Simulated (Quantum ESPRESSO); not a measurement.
Consider AgClO4 (I-42m).

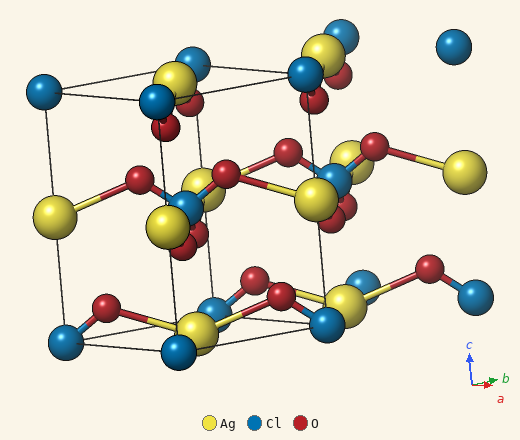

The structure (silver yellow, chlorine blue, oxygen red). Bonds to atoms that aren't drawn are left out. 1×2×1 conventional cells are drawn. Some periodic images of atoms are drawn too.

```
CELL_PARAMETERS angstrom
-2.48800 2.48800 3.37300
2.48800 -2.48800 3.37300
2.48800 2.48800 -3.37300
ATOMIC_POSITIONS crystal
Ag 0.50000 0.50000 0.00000
Cl 0.00000 0.00000 0.00000
O 0.03940 0.70880 0.00000
O 0.96060 0.96060 0.66940
O 0.70880 0.03940 0.00000
O 0.29120 0.29120 0.33060
```

Absorber: atom 2, with 4 O at 1.44 Å (tetrahedral, site symmetry -42m). Method: Quantum ESPRESSO XSpectra, PBEsol, full core hole (charged cell), 12-atom cell with 5.0 Å between holes, 5×5×4 k points, dipole transitions, Lorentzian half width 0.32 eV up to 4 eV, rising linearly to 2.5 eV at 25 eV (counted from xe0, 0.8 eV below the zero used here).

Q: Predict the near-edge structure at the Cl K edge.

Main maxima up to 24 eV above the zero (height): 1.6 eV (10.32) and 12.5 eV (0.77). A K edge sees empty p states on the absorber. The total-energy difference plus the lowest empty eigenvalue puts the zero at 2841.61 eV. One term is added: -17.92 eV, since the hole is spin-paired here and a spin-polarised one costs that much less in the free atom (computed apart). The photon energy is then 2823.69 eV. The functional and the charged cell's background leave an error in such absolute values: in the free atom PBEsol prices this hole 4.7 eV below PBE (computed apart), and PBE is itself good to a few eV.

The Cl K spectrum (energy from the lowest empty level; intensity scaled to a mean of 1 over the first 20 eV; the points at xe0, where the cut of filled states can leave a spike, are interpolated; polarised curves are means over the symmetry-equivalent atoms):

```tsv
E (eV)	isotropic	ε ⊥ c	ε ∥ c
-2.0	0.12	0.11	0.12
-0.5	0.37	0.33	0.43
1.0	4.25	4.01	4.72
2.5	1.38	1.26	1.62
4.0	0.41	0.29	0.64
5.5	0.25	0.22	0.30
7.0	0.24	0.22	0.26
8.5	0.26	0.26	0.27
10.0	0.40	0.38	0.46
11.5	0.69	0.65	0.78
13.0	0.75	0.72	0.81
14.5	0.67	0.65	0.70
16.0	0.69	0.68	0.72
17.5	0.72	0.73	0.70
19.0	0.70	0.73	0.65
20.5	0.62	0.61	0.63
22.0	0.50	0.49	0.53
23.5	0.40	0.40	0.40
25.0	0.34	0.34	0.34
26.5	0.32	0.32	0.31
28.0	0.31	0.32	0.29
29.5	0.31	0.33	0.28
31.0	0.32	0.33	0.28
```

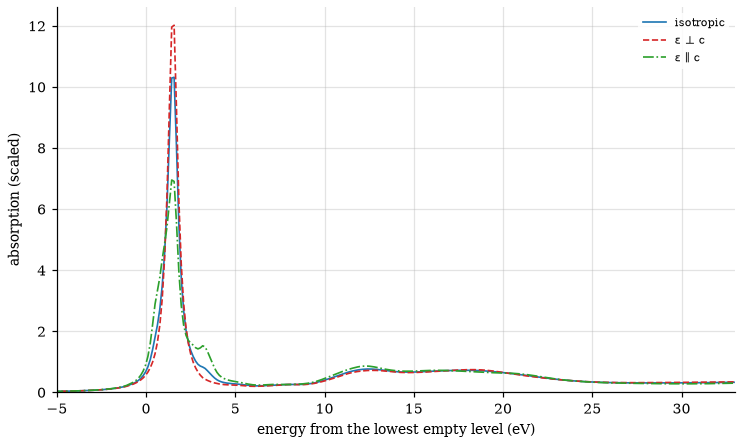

The Cl K edge.

The holes are only 5.0 Å apart, so the shape is probably not converged with cell size; no larger cell was run here. The structure is a published determination, not relaxed.

Measured cost of this study's runs, whether or not they are used above (PBEsol, AgClO4), on shared hosts:

| program | run | atoms | k-mesh | cutoff | core hole | hardware | wall time |
| --- | --- | --- | --- | --- | --- | --- | --- |
| Quantum ESPRESSO's pw.x | SCF | 6 | 8×8×8 | 51 Ry | – | 4 MPI ranks of AMD EPYC 9R14 (Zen 4) | 31 s |
| Quantum ESPRESSO's xspectra.x | absorption spectrum | 6 | 6×6×6 | 51 Ry | – | 4 MPI ranks of AMD EPYC 9R14 (Zen 4) | 67 s |
| Quantum ESPRESSO's xspectra.x | a stored spectrum broadened anew | 6 | 6×6×6 | 51 Ry | – | 1 thread of AMD EPYC 9R14 (Zen 4) | 5.8 s |
| Quantum ESPRESSO's pw.x | SCF | 12 | 4×4×3 | 51 Ry | – | 4 MPI ranks of AMD EPYC 9R14 (Zen 4) | 33 s |
| Quantum ESPRESSO's ld1.x | pseudopotential | 12 | – | – | FCH | 1 thread of AMD EPYC 9R14 (Zen 4) | 0.92 s |
| Quantum ESPRESSO's pw.x | SCF | 12 | 4×4×3 | 51 Ry | FCH | 4 MPI ranks of AMD EPYC 9R14 (Zen 4) | 43 s |
| Quantum ESPRESSO's xspectra.x | absorption spectrum | 12 | 5×5×4 | 51 Ry | FCH | 4 MPI ranks of AMD EPYC 9R14 (Zen 4) | 83 s |
| Quantum ESPRESSO's xspectra.x | a stored spectrum broadened anew | 12 | 5×5×4 | 51 Ry | FCH | 1 thread of AMD EPYC 9R14 (Zen 4) | 3.5 s |
| Quantum ESPRESSO's xspectra.x | absorption spectrum (altered settings) | 12 | 5×5×4 | 51 Ry | FCH | 4 MPI ranks of AMD EPYC 9R14 (Zen 4) | 87 s |
| Quantum ESPRESSO's pw.x | SCF | 12 | 4×4×3 | 51 Ry | XCH | 4 MPI ranks of AMD EPYC 9R14 (Zen 4) | 32 s |
| Quantum ESPRESSO's pw.x | SCF (altered settings) | 12 | 4×4×3 | 51 Ry | FCH | 4 MPI ranks of AMD EPYC 9R14 (Zen 4) | 22 s |
| Quantum ESPRESSO's xspectra.x | absorption spectrum (altered settings) | 12 | 3×3×2 | 51 Ry | FCH | 4 MPI ranks of AMD EPYC 9R14 (Zen 4) | 24 s |

Each time is that of one step. Some steps read the files of earlier runs, which need not all be listed here.

[Banner, clock and machine lines of the logs are left out without a mark of their own.]

[Logs are printed without paths, hosts, clocks, repeated set-up lines and the standing remarks that a program may print on its own settings, such as how far it seeks lower states.]

[Hosts, paths, dates, database ids (printed as entryN), source tags and the programs' standing remarks are cut or masked in the printed files.]

[Lists of maxima count a maximum above −3 eV only where it reaches 4 % of the highest in the window and stands out from its surroundings by 2 % of it (1.5 % where it reaches 55 %); shoulders and weaker maxima are passed over, and of the rest the first, up to two pre-edge ones and the few strongest are named.]

[This study's Quantum ESPRESSO runs used version 7.5.]
